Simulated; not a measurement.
**ZrN: density, localisation and related maps**

```
Zr N
1.0
     4.59503    0.00000    0.00000
     0.00000    4.59503    0.00000
     0.00000    0.00000    4.59503
Zr N
4 4
Direct
  0.50000 0.00000 0.50000
  0.50000 0.50000 0.00000
  0.00000 0.50000 0.50000
  0.00000 0.00000 0.00000
  0.00000 0.00000 0.50000
  0.00000 0.50000 0.00000
  0.50000 0.50000 0.50000
  0.50000 0.00000 0.00000
```

Space group Fm-3m; PAW files of the earlier set (soft_1).

These are results of DFT PBE, scalar-relativistic, plane waves, PAW, not measurements.

The density is the valence pseudo-density of a PAW calculation; it isn't the true density close to the nuclei.

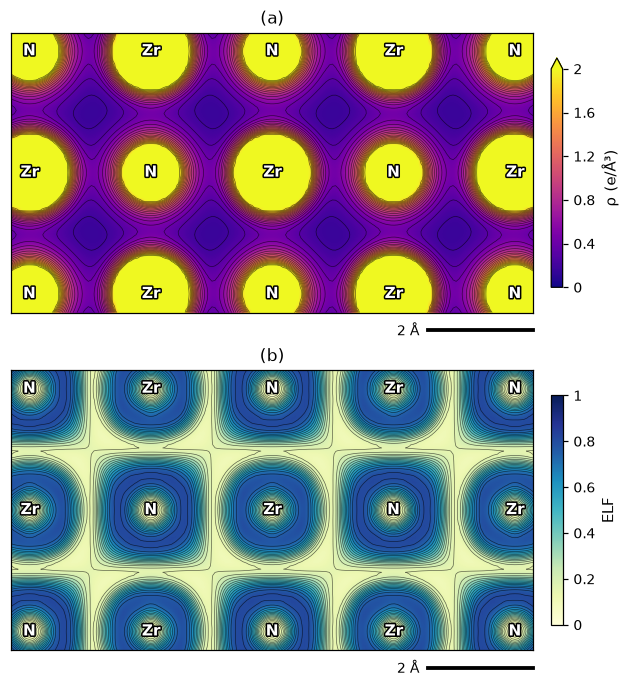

Figure 1. (a) valence pseudo-density; (b) ELF on the (001) plane of the conventional cell.

**What does the map show?**

The plane passes through Zr and N nuclei.
Zr–N (2.30 Å): ρ at the midpoint is about 0.45 e/Å³; the ELF peaks at about 0.80 in the valence shell of N, 0.6 Å from its nucleus, and drops to about 0.15 between the two atoms (no shared electron pair shows on this line).
Between the atoms the lowest density in this plane is 0.17 e/Å³.
The features right at Zr lie inside the PAW spheres, where the map follows smoothed inner orbitals and isn't to be read closely.

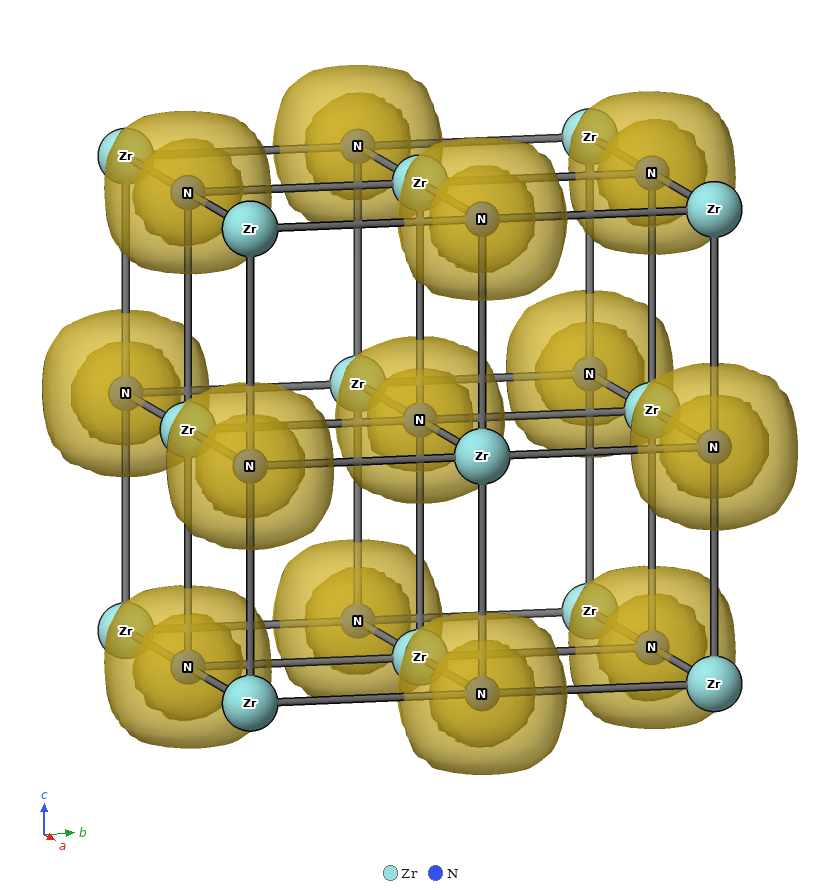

Figure 2. Isosurface of the electron localisation function at 0.75 (yellow), seen slightly off an axis. Core shells and regions of very low density are left out. Sticks mark near contacts.

**Identify the bonds, lone pairs and shells in this picture.**

At this value the surface marks out four regions wrapped around N (the valence shell of each), counted in one cell of 8 atoms. Any copies at cell faces, edges or corners count once.

**Does the calculation make it a metal, or give it a gap?**

It is gapless in this calculation (a metal or semimetal).

Run time: the PBE single point behind this (4 atoms in its input) took 20 s (wall time) on 2 threads of Arm Neoverse N1, with a peak memory of 0.49 GiB. Command: `dft run input.yaml --threads 2 --pin off --max-ram 4096MiB --backend cpu --events-out ev --progress --plain --runs-dir out`. The host was shared, so the time is rough. The program was a development build.
